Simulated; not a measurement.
**Single-point calculation, with input and output: TaGa3**

System: TaGa3 (4 atoms in the cell).
Method: DFT PBE, spin-orbit coupling, plane waves, PAW.

The structure derives from an entry of the Crystallography Open Database. It belongs to a series of runs on one base structure; here: bulk with spin-orbit coupling.

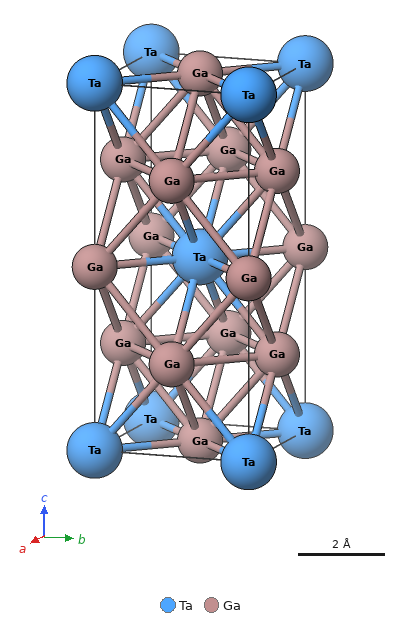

Fig. 1: The structure as given in the input (ball-and-stick view of the cell 2 times as large as that of the calculation, set on its symmetry axes, seen slightly off an axis). Near neighbours in the crystal (not all of them lie inside the picture): Ta has 12 Ga at 2.71 to 2.91 Å; Ga has 8 Ga at 2.71 to 2.91 Å and 4 Ta at 2.71 to 2.91 Å.

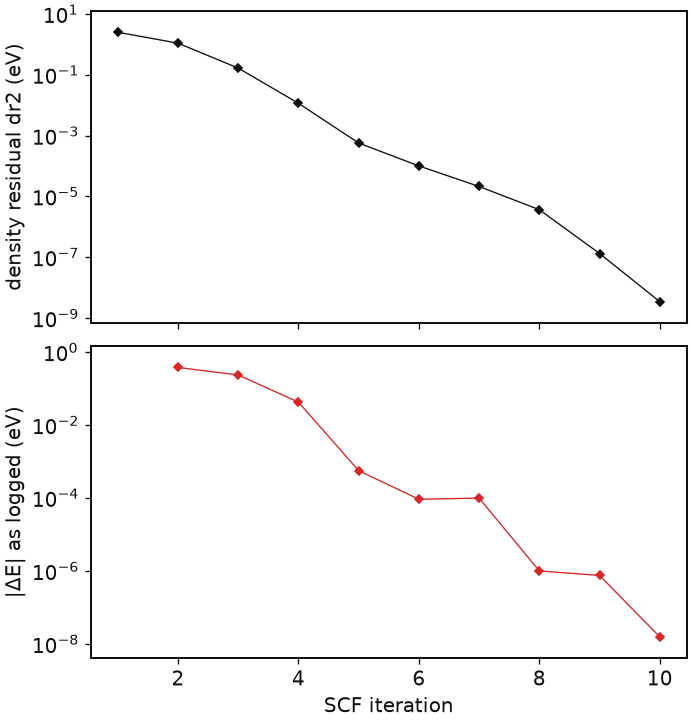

Fig. 2: Convergence of the self-consistent field: density residual dr2 and size of the energy change against the SCF iteration. The residual falls at every step.

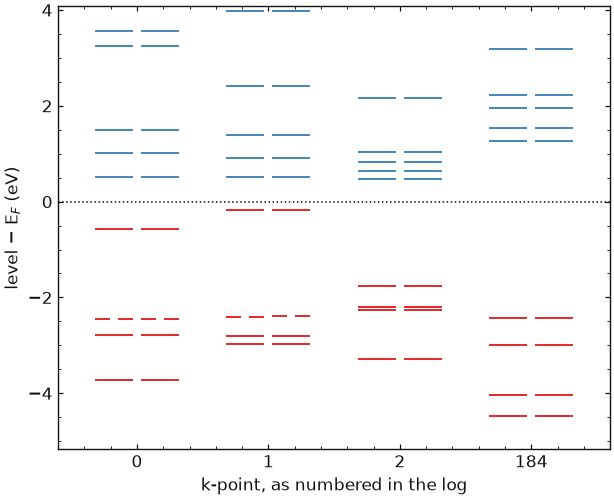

Fig. 3: Kohn–Sham levels near the Fermi level (dotted) at the few k-points that the log prints; levels within 0.02 eV of each other stand side by side. The system is metallic on the full mesh.

The input that produced these results follows, with the program's output.

Input file
```yaml
crystal:
  lattice:
    - [3.8293950212, 0.0, 0.0]
    - [0.0, 3.8293950212, 0.0]
    - [1.9146975106, -1.9146975106, 4.3777891417]
  atoms:
    - { symbol: Ta, position: [0.0, 0.0, 0.0] }
    - { symbol: Ga, position: [0.25, 0.25, 0.5] }
    - { symbol: Ga, position: [0.75, 0.75, 0.5] }
    - { symbol: Ga, position: [0.5, 0.5, 0.0] }
basis:
  ecutwfc: 420
kpoints:
  mp_grid: { grid: [9, 9, 8] }
hamiltonian:
  xc: pbe
scf:
  occupations: { method: gaussian, width: 0.1 }
output:
  forces: true
  stress: true
  eigenvalues: true
magnetization:
  noncollinear: true
  spin_orbit: true
```

Launch command:
```bash
dft run input.yaml --threads 4 --pin off --max-ram 10240MiB --backend cpu --events-out ev --progress --plain --runs-dir out
```

Log
```
Warning: crystal.symmetry: narrowed to the stabiliser of the k-point mesh — unitary ops 16 → 4, anti-unitary 16 → 4; excluded 24 operations that carry a point of the 9×9×8 mesh (shift [0, 0, 0]) off the mesh (the run samples exactly the mesh kpoints.mp_grid names, as under crystal.symmetry.detect: false, and its converged state has the mesh's symmetry, not the crystal's; ε∞, the Born charges and the force constants of a linear response (`dielectric:` by the response, `phonons.method: dfpt`) are averaged over those of the crystal's operations that the state keeps within a tolerance, where `mesh_tensors`, `unaveraged_element` or `gamma_mean_max_change_ev_ang2` stands beside them; a row that `dielectric.field_direction` solves alone is averaged likewise, with nothing beside; a Γ-centred mesh of equal divisions is mapped onto itself by every operation and keeps the whole group, as does a half-shifted one under kpoints.further_shifts: images)
Engine: dft, x86_64-unknown-linux-gnu
Pseudopotentials: kind: paw_fr
Pseudopotential: Ta, paw_fr, valence charge 13, recommended cutoff 420 eV (normal), Ta.paw#standard-fr
Pseudopotential: Ga, paw_fr, valence charge 13, recommended cutoff 420 eV (normal), Ga.paw#standard-fr
Functional definition: PBE
  parameter kappa = 0.804
  parameter beta = 0.06672455060314922
  exchange = pbe_x(kappa = kappa, mu = beta*pi^2/3)
  correlation = pbe_c(beta = beta)
non-collinear run that drives no moment, with spin-orbit: no starting moment large enough to seed its density (crystal.atoms[].spin), no starting occupations that ask for one, no magnetisation constraint and no magnetic field, so the semilocal B_xc is pinned to zero
Crystal: 4 atoms, lattice volume = 64.197 Å³
Basis set: ecut = 420 eV, 1283 PW (Γ), exchange–correlation on 54×54×72 points (8 copies of the dense FFT grid, shifted against one another)
Bands: 64, of which v1, the nominal top of the filled ones, is band 52 counted from 1 (51 counted from 0)
Symmetry: 4 space group operations + 4 with time reversal
k-points: 185 of 648
Projection manifold: j_resolved (fully-relativistic pseudo-atomic orbitals)
Non-local potential: Ta, projectors of the file, l = 0: 3, l = 1: 4, l = 2: 4, l = 3: 2
Non-local potential: Ga, projectors of the file, l = 0: 2, l = 1: 4, l = 2: 6, l = 3: 2
PAW form: soft (Blöchl's): semilocal exchange-correlation on the pseudo side does not see the compensation charge
PAW one-centre angular grid: Ta, 590 points (default); XC on 64 Gauss nodes
PAW one-centre angular grid: Ga, 590 points (default); XC on 64 Gauss nodes
Initial density: superposition of atomic densities (chi_scale 0.1, normalization cell, long waves kept (reshape's long-wave potential 0.00 eV rms))
Initial wavefunctions: pseudopotential atomic-orbital guess
Functional: x = pbe(κ = 0.804, μ = 0.2195149727645171), c = pbe(β = 0.06672455060314922)
SCF iter   1: F=—  HF=-21305.405794 eV  |F-HF|=—  |Δ(HF+E_count)|=         —  Δρ=4.80e-2  dr2=2.49e0  dr2_m=0.00e0 (ungated)  ethr=3.10e-3  |M|=0.00e0 ∫|m|=0.00e0 μB  |m|>n=0.0e0 m-floor=0.0e0 τ_xc=0.0e0  β_m=0.30  ⟨swp⟩=5.8  Hψ=27642  notcnv=0  defer=16
preconditioner: auto → Kerker (q_TF=auto, 2.634 Å⁻¹)  [metal: Δε(μ)=0.021 eV  Ē_g=13.228 eV  σ=0.100 eV  W_gap=0.12  n_scr=14 (ndim 8)  ℏωp=30.7 eV  f_vac=0.000  D(μ)=0.49/eV (n_scr^D=0)]
spin=Noncollinear: Kerker preconditioning applied to the charge; magnetization (m_x, m_y, m_z) channels mix plain (no charge-response kernel on spin).
SCF iter   2: F=—  HF=-21305.030636 eV  |F-HF|=—  |Δ(HF+E_count)|=   3.75e-1  Δρ=3.40e-2  dr2=1.09e0  dr2_m=0.00e0 (ungated)  ethr=3.10e-3  |M|=0.00e0 ∫|m|=0.00e0 μB  |m|>n=0.0e0 m-floor=0.0e0 τ_xc=0.0e0  β_m=0.50  ⟨swp⟩=2.2  Hψ=8040  notcnv=0  defer=938
SCF iter   3: F=—  HF=-21304.797999 eV  |F-HF|=—  |Δ(HF+E_count)|=   2.33e-1  Δρ=1.41e-2  dr2=1.65e-1  dr2_m=0.00e0 (ungated)  ethr=2.09e-3  |M|=0.00e0 ∫|m|=0.00e0 μB  |m|>n=0.0e0 m-floor=0.0e0 τ_xc=0.0e0  β_m=0.53  ⟨swp⟩=2.0  Hψ=6689  notcnv=0  defer=948
SCF iter   4: F=—  HF=-21304.756082 eV  |F-HF|=—  |Δ(HF+E_count)|=   4.19e-2  Δρ=4.36e-3  dr2=1.15e-2  dr2_m=0.00e0 (ungated)  ethr=3.18e-4  |M|=0.00e0 ∫|m|=0.00e0 μB  |m|>n=0.0e0 m-floor=0.0e0 τ_xc=0.0e0  β_m=0.76  ⟨swp⟩=2.2  Hψ=10298  notcnv=0  defer=944
SCF iter   5: F=—  HF=-21304.755526 eV  |F-HF|=—  |Δ(HF+E_count)|=   5.56e-4  Δρ=1.05e-3  dr2=5.67e-4  dr2_m=0.00e0 (ungated)  ethr=2.22e-5  |M|=0.00e0 ∫|m|=0.00e0 μB  |m|>n=0.0e0 m-floor=0.0e0 τ_xc=0.0e0  β_m=0.88  ⟨swp⟩=2.0  Hψ=9932  notcnv=0  defer=938
SCF iter   6: F=—  HF=-21304.755435 eV  |F-HF|=—  |Δ(HF+E_count)|=   9.16e-5  Δρ=4.71e-4  dr2=1.00e-4  dr2_m=0.00e0 (ungated)  ethr=1.09e-6  |M|=0.00e0 ∫|m|=0.00e0 μB  |m|>n=0.0e0 m-floor=0.0e0 τ_xc=0.0e0  β_m=0.72  ⟨swp⟩=2.0  Hψ=9555  notcnv=0  defer=934
SCF iter   7: F=—  HF=-21304.755336 eV  |F-HF|=—  |Δ(HF+E_count)|=   9.85e-5  Δρ=1.58e-4  dr2=2.11e-5  dr2_m=0.00e0 (ungated)  ethr=1.92e-7  |M|=0.00e0 ∫|m|=0.00e0 μB  |m|>n=0.0e0 m-floor=0.0e0 τ_xc=0.0e0  β_m=0.80  ⟨swp⟩=2.0  Hψ=9723  notcnv=0  defer=934
SCF iter   8: F=—  HF=-21304.755337 eV  |F-HF|=—  |Δ(HF+E_count)|=   9.93e-7  Δρ=6.67e-5  dr2=3.64e-6  dr2_m=0.00e0 (ungated)  ethr=4.07e-8  |M|=0.00e0 ∫|m|=0.00e0 μB  |m|>n=0.0e0 m-floor=0.0e0 τ_xc=0.0e0  β_m=0.90  ⟨swp⟩=2.0  Hψ=9479  notcnv=0  defer=934
SCF iter   9: F=—  HF=-21304.755336 eV  |F-HF|=—  |Δ(HF+E_count)|=   7.47e-7  Δρ=1.11e-5  dr2=1.32e-7  dr2_m=0.00e0 (ungated)  ethr=7.00e-9  |M|=0.00e0 ∫|m|=0.00e0 μB  |m|>n=0.0e0 m-floor=0.0e0 τ_xc=0.0e0  β_m=0.95  ⟨swp⟩=2.0  Hψ=6752  notcnv=0  defer=934
SCF iter  10: F=-21304.755336 eV  HF=-21304.755336 eV  |F-HF|=1.25e-9  |Δ(HF+E_count)|=   1.55e-8  Δρ=2.16e-6  dr2=3.44e-9  dr2_m=0.00e0 (ungated)  ethr=1.92e-10  |M|=0.00e0 ∫|m|=0.00e0 μB  |m|>n=0.0e0 m-floor=0.0e0 τ_xc=0.0e0  ⟨swp⟩=9.9  Hψ=21585  notcnv=0
SCF 1 converged in 10 iterations: F = -21304.755336 eV  dr2 = 3.44e-9
  greatest PAW one-centre occupation: 0.999 electrons in one spin orbital (limit 2), on the Ta atom at site 0 (counted from 0), in its partial waves of l = 0
SCF converged after 10 iterations
Magnetization: |M| = 0.0000 μB,  M = (+0.0000, +0.0000, +0.0000) μB
Absolute magnetization: 0.0000 μB (∫|m|)
  site 0: m = (+0.0000, +0.0000, +0.0000) μB, |m| = 0.0000 μB  (R = 1.12 Å)
  site 1: m = (+0.0000, +0.0000, +0.0000) μB, |m| = 0.0000 μB  (R = 1.12 Å)
  site 2: m = (+0.0000, +0.0000, +0.0000) μB, |m| = 0.0000 μB  (R = 1.12 Å)
  site 3: m = (+0.0000, +0.0000, +0.0000) μB, |m| = 0.0000 μB  (R = 1.12 Å)
Free energy (F): -21304.755336 eV
Harris-Foulkes:  -21304.755336 eV  (|F-HF|=1.25e-9)
Internal energy: -21304.751089 eV  (E = F + TS)
E sigma→0 (E₀):  -21304.753213 eV
Entropy (-TS):   -0.004247 eV (-1.062 meV/atom)
Fermi energy:    14.890842 eV
--- Per-component energies (eV) ---
  E_band       = -97.924100
  E_kinetic    = 715.791301
  E_local      = -5476.760042  (includes V_loc(G=0)·N_el)
  E_nonlocal   = 1282.956923
  E_hartree    = 2551.364447
  E_xc         = -427.672554
  E_vxc        = -380.900449  (∫ρ·V_xc dr)
  E_paw        = -14380.420503  (= ΣΔE_a)
  E_vpaw       = -1341.740929  (= ΣTr[D̂ρ^β])
  E_aug_tail   = -0.000177  (compensation charges beyond the density's cutoff)
  E_ewald      = -5570.010483
  E_smearing   = -0.004247  (= −TS)
  E_closure    = 0.000000  (closes the sum)
  Σ components = -21304.755336   (vs F -21304.755336, Δ=0.00e0)
--- Forces (eV/Å), atoms counted from 1 ---
  atom   1  Ta     0.00000000     0.00000000     0.00000000
  atom   2  Ga     0.00230324     0.00230324     0.00000000
  atom   3  Ga    -0.00230324    -0.00230324     0.00000000
  atom   4  Ga     0.00000000    -0.00000000     0.00000000
  max |Σ_I F_I| component: 3.47e-18 eV/Å
--- Stress (GPa, compression-positive) ---
        0.013519       0.002341      -0.001782
        0.002341       0.013519       0.001782
       -0.001782       0.001782      -0.086013
  P = ⅓ Tr σ = -0.0197 GPa (-0.197 kbar)
--- Band table (eV; the first three rows and the last of 185) ---
  k-point 0: bands = ["-53.3105", "-53.3105", "-26.2426", "-26.2426", "-17.6167", "-17.6167", "-17.5023", "-17.5023", "-0.8085", "-0.8085", "-0.7886", "-0.7886", "-0.7407", "-0.7407", "-0.7029", "-0.7029", "-0.6830", "-0.6830", "-0.6350", "-0.6350", "-0.3170", "-0.3170", "-0.2959", "-0.2959", "-0.2931", "-0.2931", "-0.2911", "-0.2911", "-0.1742", "-0.1742", "-0.1669", "-0.1669", "-0.0922", "-0.0922", "-0.0081", "-0.0081", "0.0603", "0.0603", "2.6902", "2.6902", "9.6778", "9.6778", "11.1598", "11.1598", "12.1010", "12.1010", "12.4299", "12.4299", "12.4359", "12.4359", "14.3251", "14.3251", "15.4022", "15.4022", "15.8953", "15.8953", "16.3937", "16.3937", "18.1409", "18.1409", "18.4492", "18.4492", "19.1561", "19.1561"]
  k-point 1: bands = ["-53.3105", "-53.3105", "-26.2426", "-26.2426", "-17.6167", "-17.6167", "-17.5030", "-17.5030", "-0.8061", "-0.8061", "-0.7927", "-0.7927", "-0.7457", "-0.7457", "-0.7129", "-0.7129", "-0.6764", "-0.6764", "-0.6492", "-0.6492", "-0.3186", "-0.3186", "-0.3049", "-0.3049", "-0.2965", "-0.2965", "-0.2631", "-0.2631", "-0.1752", "-0.1752", "-0.1661", "-0.1661", "-0.0824", "-0.0824", "-0.0093", "-0.0093", "0.0613", "0.0613", "2.8284", "2.8284", "8.7033", "8.7033", "11.9175", "11.9175", "12.0865", "12.0865", "12.4828", "12.4828", "12.4996", "12.4996", "14.7238", "14.7238", "15.4091", "15.4091", "15.8039", "15.8039", "16.2795", "16.2795", "17.2975", "17.2975", "18.8627", "18.8627", "19.1279", "19.1279"]
  k-point 2: bands = ["-53.3105", "-53.3105", "-26.2428", "-26.2428", "-17.6168", "-17.6168", "-17.5047", "-17.5047", "-0.8028", "-0.8028", "-0.7999", "-0.7999", "-0.7588", "-0.7588", "-0.7327", "-0.7327", "-0.6786", "-0.6786", "-0.6638", "-0.6638", "-0.3319", "-0.3319", "-0.3223", "-0.3223", "-0.2626", "-0.2626", "-0.2319", "-0.2319", "-0.1777", "-0.1777", "-0.1659", "-0.1659", "-0.0624", "-0.0624", "-0.0134", "-0.0134", "0.0638", "0.0638", "3.2394", "3.2394", "7.3157", "7.3157", "11.5981", "11.5981", "12.6231", "12.6231", "12.6862", "12.6862", "13.1332", "13.1332", "15.3579", "15.3579", "15.5277", "15.5277", "15.7242", "15.7242", "15.9243", "15.9243", "17.0531", "17.0531", "18.9789", "18.9789", "19.1726", "19.1726"]
  k-point 184: bands = ["-53.3088", "-53.3088", "-26.2545", "-26.2545", "-17.6727", "-17.6727", "-17.5145", "-17.5145", "-0.7914", "-0.7914", "-0.7396", "-0.7396", "-0.7005", "-0.7005", "-0.6894", "-0.6894", "-0.6800", "-0.6800", "-0.6306", "-0.6306", "-0.3372", "-0.3372", "-0.3021", "-0.3021", "-0.2687", "-0.2687", "-0.2262", "-0.2262", "-0.1870", "-0.1870", "-0.1417", "-0.1417", "-0.1322", "-0.1322", "-0.0526", "-0.0526", "-0.0180", "-0.0180", "7.0116", "7.0116", "8.0638", "8.0638", "8.3147", "8.3147", "10.4067", "10.4067", "10.8550", "10.8550", "11.9009", "11.9009", "12.4507", "12.4507", "16.1467", "16.1467", "16.4208", "16.4208", "16.8396", "16.8396", "17.1203", "17.1203", "18.0852", "18.0852", "19.0173", "19.0173"]
```

Key numbers

| quantity | value |
| --- | --- |
| outcome | converged |
| space group (tolerance 0.01 Å) | I4/mmm (139) |
| electrons treated | 52 |
| free energy | −21304.7553 eV |
| Fermi energy | 14.891 eV |
| gap on the k-point mesh | none (metallic) |
| net moment of the cell | 0.00 μB |
| integrated absolute moment | 0.00 μB |
| pressure | −0.02 GPa |
| largest force (length of the vector) | 0.003 eV/Å |
| hardware | 4 threads of AMD EPYC (Zen 5), 16 GiB of memory available, shared host |
| wall time | 13 s (CPU time 50 s) |
| peak memory | 1.5 GiB |

Warnings of the run: the k-point mesh lowers the symmetry that the run can use.
